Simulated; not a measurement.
**Si: single points about a listed cell**

Aim: see how energy, forces, stress and gap of Si answer to random distortions, further strains and shifts, swapped elements, distortions that keep the symmetry, other functionals. Nothing is relaxed unless a step says so.

Program: an electronic-structure code. Level of theory: DFT PBE, scalar-relativistic, plane waves, PAW. These are calculated values, not measurements.

### 1 Starting point

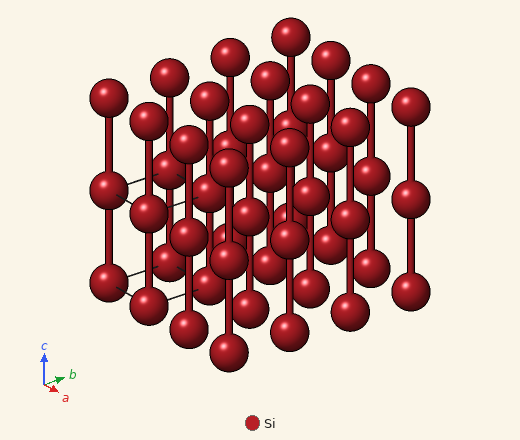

Start, viewed slightly off an axis; silicon red. 3×3×2 cells are drawn. Atoms on the faces are drawn again on the opposite ones.

Coordinates:

```cif
data_structure
_symmetry_space_group_name_H-M 'P6/mmm'
_symmetry_Int_Tables_number 191
_cell_length_a 2.6205
_cell_length_b 2.6205
_cell_length_c 2.4664
_cell_angle_alpha 90.000
_cell_angle_beta 90.000
_cell_angle_gamma 120.000
_cell_volume 14.67
loop_
_atom_site_label
_atom_site_type_symbol
_atom_site_symmetry_multiplicity
_atom_site_Wyckoff_symbol
_atom_site_fract_x
_atom_site_fract_y
_atom_site_fract_z
_atom_site_occupancy
Si1 Si 1 a 0.00000 0.00000 0.00000 1
```

The structure comes from the Materials Project (structure only).

### 2 Another functional, on a distorted cell: LDA

What differs from the listed cell: strain xx, yy, zz, yz, xz, xy = +1.3, +1.3, +1.3, +0.0, +0.0, +0.0 %.

Input file input.yaml:

```yaml
crystal:
  lattice:
    - [2.6546884878, 0.0, 0.0]
    - [-1.3273442439, 2.2990276695, 0.0]
    - [0.0, 0.0, 2.4984909877]
  atoms:
    - { symbol: Si, position: [0.0, 0.0, 0.0] }
basis:
  ecutwfc: 420
kpoints:
  mp_grid: { grid: [18, 18, 16] }
hamiltonian:
  xc: lda
scf:
  occupations: { method: gaussian, width: 0.1 }
output:
  forces: true
  stress: true
  eigenvalues: true
```

Command:

```bash
$ dft run input.yaml --threads 1 --pin off --max-ram 1331MiB --backend cpu --events-out ev --progress --plain --runs-dir out
```

The log of the run, shortened:

```text
Warning: RAYON_NUM_THREADS=1 ignored (pool sized by the plan → 1); use --threads N
[...]
Pseudopotentials: kind: paw
Pseudopotential: Si, paw, valence charge 4, recommended cutoff 420 eV (normal), Si.paw
Functional definition: SPW92
[...]
Crystal: 1 atoms, lattice volume = 15.249 Å³
Basis set: ecut = 420 eV, 315 PW (Γ)
Bands: 6, of which v1, the nominal top of the filled ones, is band 2 counted from 1 (1 counted from 0)
Symmetry: 24 space group operations
Space group: P6/mmm (ITA 191), of the structure as read, at distance tolerance 2.5e-5 Å
k-points: 333 of 5184
[...]
SCF iter   1: F=—  HF=-608.417532 eV  |F-HF|=—  |Δ(HF+E_count)|=         —  Δρ=4.90e-3  dr2=3.29e-3  ethr=1.77e-3  ⟨swp⟩=5.2  Hψ=18815  notcnv=0
[...]
SCF iter   6: F=-608.416034 eV  HF=-608.416034 eV  |F-HF|=4.55e-13  |Δ(HF+E_count)|=   1.84e-9  Δρ=1.28e-7  dr2=2.24e-12  ethr=1.09e-10  ⟨swp⟩=1.5  Hψ=6173  notcnv=0
[...]
SCF converged after 6 iterations
Free energy (F): -608.416034 eV
[...]
E sigma→0 (E₀):  -608.414973 eV
Entropy (-TS):   -0.002123 eV (-2.123 meV/atom)
Fermi energy:    9.569474 eV
[...]
--- Forces (eV/Å), atoms counted from 1 ---
  atom   1  Si     0.00000000    -0.00000000     0.00000000
[...]
--- Stress (GPa, compression-positive) ---
       -4.874306      -0.000000       0.000000
        0.000000      -4.874306       0.000000
        0.000000       0.000000      -4.534270
  P = ⅓ Tr σ = -4.7610 GPa (-47.610 kbar)
--- Band table (eV; the first three rows and the last of 333) ---
  k-point 0: bands = ["-4.2309", "17.0326", "17.1836", "19.3358", "19.3358", "21.6167"]
[...]
```

Wall time 4.2 s (1 thread of an x86-64 CPU, shared host); peak memory 0.32 GiB.

### 3 A distortion of lower symmetry

Against the listed cell: strain xx, yy, zz, yz, xz, xy = +2.1, +3.9, +2.2, +0.0, +0.0, -4.0 %.

Input file input.yaml:

```yaml
crystal:
  lattice:
    - [2.6759672954, -0.1048217126, 0.0]
    - [-1.4287619137, 2.4092869758, 0.0]
    - [0.0, 0.0, 2.5213787564]
  atoms:
    - { symbol: Si, position: [0.0, 0.0, 0.0] }
basis:
  ecutwfc: 420
kpoints:
  mp_grid: { grid: [16, 16, 14] }
hamiltonian:
  xc: pbe
scf:
  occupations: { method: gaussian, width: 0.1 }
output:
  forces: true
  stress: true
  eigenvalues: true
  populations: true
```

Command:

```bash
$ dft run input.yaml --threads 1 --pin off --max-ram 1331MiB --backend cpu --events-out ev --progress --plain --runs-dir out
```

The log of the run, shortened:

```text
Warning: RAYON_NUM_THREADS=1 ignored (pool sized by the plan → 1); use --threads N
[...]
[... 2 set-up lines as earlier in the session ...]
Functional definition: PBE
[...]
Crystal: 1 atoms, lattice volume = 15.878 Å³
Basis set: ecut = 420 eV, 317 PW (Γ), exchange–correlation on 36×40×36 points (8 copies of the dense FFT grid, shifted against one another)
Bands: 6, of which v1, the nominal top of the filled ones, is band 2 counted from 1 (1 counted from 0)
Symmetry: 4 space group operations
Space group: P2/m (ITA 10), of the structure as read, at distance tolerance 2.5e-5 Å
k-points: 1040 of 3584
[...]
SCF iter   1: F=—  HF=-635.490805 eV  |F-HF|=—  |Δ(HF+E_count)|=         —  Δρ=1.08e-3  dr2=1.27e-4  ethr=1.77e-3  ⟨swp⟩=5.0  Hψ=58283  notcnv=0
[...]
SCF iter   6: F=-635.490844 eV  HF=-635.490844 eV  |F-HF|=4.55e-13  |Δ(HF+E_count)|=  2.52e-11  Δρ=1.11e-7  dr2=1.40e-12  ethr=1.00e-12  ⟨swp⟩=1.3  Hψ=18979  notcnv=0
[...]
SCF converged after 6 iterations
Free energy (F): -635.490844 eV
[...]
E sigma→0 (E₀):  -635.490126 eV
Entropy (-TS):   -0.001435 eV (-1.435 meV/atom)
Fermi energy:    9.224694 eV
[...]
--- Forces (eV/Å), atoms counted from 1 ---
  atom   1  Si     0.00000000     0.00000000     0.00000000
[...]
--- Stress (GPa, compression-positive) ---
       -3.665259       1.237738       0.000000
        1.237738      -3.465208       0.000000
        0.000000       0.000000      -5.953519
  P = ⅓ Tr σ = -4.3613 GPa (-43.613 kbar)
--- Band table (eV; the first three rows and the last of 1040) ---
  k-point 0: bands = ["-4.2501", "16.6780", "16.8479", "17.8261", "19.2115", "19.8785"]
[...]
--- Löwdin populations: 1 site ---
  site symbol       q [e]
     0     Si      3.9396
  spilling = 0.015107 (of n_electrons = 4.000000)
```

It took 21 s on 1 thread of an x86-64 CPU, shared host; peak memory 0.41 GiB.

By site:

```tsv
atom	Löwdin electrons
Si1	3.94
```

### 4 A change within the space group

What differs from the listed cell: strain xx, yy, zz, yz, xz, xy = +4.1, +4.1, +5.6, +0.0, +0.0, +0.0 %.

Input file input.yaml:

```yaml
crystal:
  lattice:
    - [2.7283257409, 0.0, 0.0]
    - [-1.3641628705, 2.3627994014, 0.0]
    - [0.0, 0.0, 2.6047908619]
  atoms:
    - { symbol: Si, position: [0.0, 0.0, 0.0] }
basis:
  ecutwfc: 420
kpoints:
  mp_grid: { grid: [18, 18, 16] }
hamiltonian:
  xc: pbe
scf:
  occupations: { method: gaussian, width: 0.1 }
output:
  forces: true
  stress: true
  eigenvalues: true
  populations: true
```

Command:

```bash
$ dft run input.yaml --threads 1 --pin off --max-ram 1331MiB --backend cpu --events-out ev --progress --plain --runs-dir out
```

The log of the run, shortened:

```text
Warning: RAYON_NUM_THREADS=1 ignored (pool sized by the plan → 1); use --threads N
[...]
[... 3 set-up lines as earlier in the session ...]
[...]
Crystal: 1 atoms, lattice volume = 16.792 Å³
Basis set: ecut = 420 eV, 327 PW (Γ), exchange–correlation on 40×40×36 points (8 copies of the dense FFT grid, shifted against one another)
Bands: 6, of which v1, the nominal top of the filled ones, is band 2 counted from 1 (1 counted from 0)
[... 1 set-up line as earlier in the session ...]
Space group: P6/mmm (ITA 191), of the structure as read, at distance tolerance 2.6e-5 Å
k-points: 333 of 5184
[...]
SCF iter   1: F=—  HF=-635.451557 eV  |F-HF|=—  |Δ(HF+E_count)|=         —  Δρ=8.99e-4  dr2=6.82e-5  ethr=1.77e-3  ⟨swp⟩=5.1  Hψ=18656  notcnv=0
[...]
SCF iter   6: F=-635.451635 eV  HF=-635.451635 eV  |F-HF|=0.00e0  |Δ(HF+E_count)|=  8.64e-10  Δρ=1.22e-7  dr2=2.80e-12  ethr=9.32e-11  ⟨swp⟩=1.6  Hψ=6159  notcnv=0
[...]
SCF converged after 6 iterations
Free energy (F): -635.451635 eV
[...]
E sigma→0 (E₀):  -635.450452 eV
Entropy (-TS):   -0.002367 eV (-2.367 meV/atom)
Fermi energy:    8.530725 eV
[...]
--- Forces (eV/Å), atoms counted from 1 ---
  atom   1  Si     0.00000000    -0.00000000     0.00000000
[...]
--- Stress (GPa, compression-positive) ---
       -7.759204       0.000000       0.000000
        0.000000      -7.759204       0.000000
        0.000000       0.000000     -10.747854
  P = ⅓ Tr σ = -8.7554 GPa (-87.554 kbar)
--- Band table (eV; the first three rows and the last of 333) ---
  k-point 0: bands = ["-4.4843", "15.2180", "15.7678", "17.7456", "17.7456", "20.3851"]
[...]
--- Löwdin populations: 1 site ---
  site symbol       q [e]
     0     Si      3.9421
  spilling = 0.014478 (of n_electrons = 4.000000)
```

It took 6.3 s on 1 thread of an x86-64 CPU, shared host; peak memory 0.34 GiB.

Site by site:

```tsv
atom	Löwdin electrons
Si1	3.94
```

### 5 A change within the space group

The change: strain xx, yy, zz, yz, xz, xy = -1.0, -1.0, -4.0, +0.0, +0.0, +0.0 %.

Input file input.yaml:

```yaml
crystal:
  lattice:
    - [2.5950449333, 0.0, 0.0]
    - [-1.2975224667, 2.2473748362, 0.0]
    - [0.0, 0.0, 2.3683661301]
  atoms:
    - { symbol: Si, position: [0.0, 0.0, 0.0] }
basis:
  ecutwfc: 420
kpoints:
  mp_grid: { grid: [18, 18, 16] }
hamiltonian:
  xc: pbe
scf:
  occupations: { method: gaussian, width: 0.1 }
output:
  forces: true
  stress: true
  eigenvalues: true
```

Command:

```bash
$ dft run input.yaml --threads 1 --pin off --max-ram 1331MiB --backend cpu --events-out ev --progress --plain --runs-dir out
```

The log of the run, shortened:

```text
Warning: RAYON_NUM_THREADS=1 ignored (pool sized by the plan → 1); use --threads N
[...]
[... 3 set-up lines as earlier in the session ...]
[...]
Crystal: 1 atoms, lattice volume = 13.812 Å³
Basis set: ecut = 420 eV, 277 PW (Γ), exchange–correlation on 36×36×32 points (8 copies of the dense FFT grid, shifted against one another)
Bands: 6, of which v1, the nominal top of the filled ones, is band 2 counted from 1 (1 counted from 0)
[... 1 set-up line as earlier in the session ...]
Space group: P6/mmm (ITA 191), of the structure as read, at distance tolerance 2.4e-5 Å
k-points: 333 of 5184
[...]
SCF iter   1: F=—  HF=-635.448753 eV  |F-HF|=—  |Δ(HF+E_count)|=         —  Δρ=1.96e-3  dr2=4.21e-4  ethr=1.77e-3  ⟨swp⟩=5.1  Hψ=18730  notcnv=0
[...]
SCF iter   6: F=-635.448754 eV  HF=-635.448754 eV  |F-HF|=4.55e-13  |Δ(HF+E_count)|=   1.34e-9  Δρ=1.91e-7  dr2=4.21e-12  ethr=8.72e-11  ⟨swp⟩=1.4  Hψ=6131  notcnv=0
[...]
SCF converged after 6 iterations
Free energy (F): -635.448754 eV
[...]
E sigma→0 (E₀):  -635.447515 eV
Entropy (-TS):   -0.002478 eV (-2.478 meV/atom)
Fermi energy:    11.091154 eV
[...]
--- Forces (eV/Å), atoms counted from 1 ---
  atom   1  Si    -0.00000000    -0.00000000     0.00000000
[...]
--- Stress (GPa, compression-positive) ---
        9.043455       0.000000       0.000000
       -0.000000       9.043455       0.000000
        0.000000       0.000000      19.535986
  P = ⅓ Tr σ = 12.5410 GPa (125.410 kbar)
--- Band table (eV; the first three rows and the last of 333) ---
  k-point 0: bands = ["-3.6024", "18.9048", "20.5414", "21.4984", "21.4984", "23.2427"]
[...]
```

Run time: 4.3 s. Hardware: 1 thread of an x86-64 CPU, shared host; peak memory 0.32 GiB.

(Part 1 of 2 ends here.)
